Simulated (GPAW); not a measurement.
# Electron bands of ZrO₂

ZrO₂ in the tetragonal space group P4₂/nmc, with a = 3.596 Å and c = 5.177 Å. The bands below were taken from a PBE calculation by GPAW (a plane-wave cutoff of 500 eV and 8 × 8 × 6 k-points). Dots are the computed points. Zero is the top of the valence band.

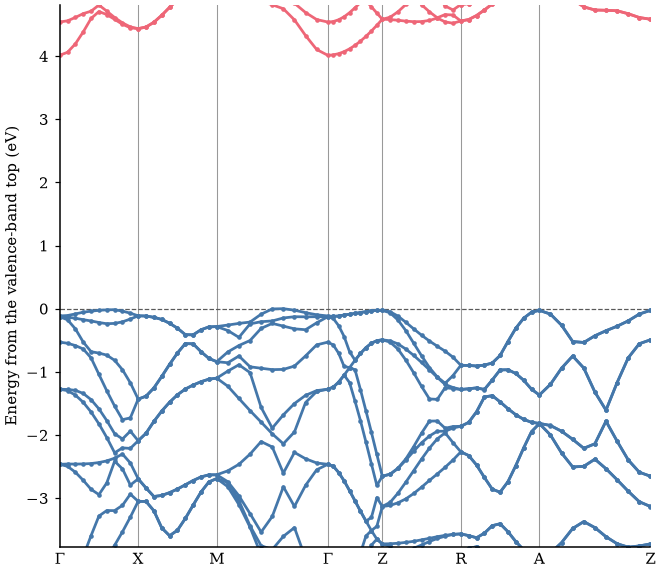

Along this path the valence-band top lies between Γ and M (about 40 % of the way from Γ) and the conduction-band bottom at Γ. The gap between them is 4.01 eV and indirect; the smallest vertical gap is 4.13 eV, at Γ. Gaps from PBE tend to fall short of measured ones, often by a third or more. Pure ZrO₂ takes this form only at high temperature.

| point | highest filled (eV) | lowest empty (eV) | difference (eV) |
| --- | --- | --- | --- |
| Γ | −0.12 | 4.01 | 4.13 |
| X | −0.11 | 4.43 | 4.55 |
| M | −0.28 | 5.13 | 5.41 |
| Z | −0.03 | 4.58 | 4.61 |
| R | −0.90 | 4.55 | 5.45 |
| A | −0.03 | 5.17 | 5.20 |

Some of these levels lie outside the frame of the plot.

Cost of the run (GPAW, SCF and bands, PBE, ZrO2, 6 atoms, k-mesh 8×8×6, cutoff 500 eV, dense mesh 10×10×8): 56 s of wall time on 4 MPI ranks of Intel Xeon Platinum 8488C (Sapphire Rapids), shared host.
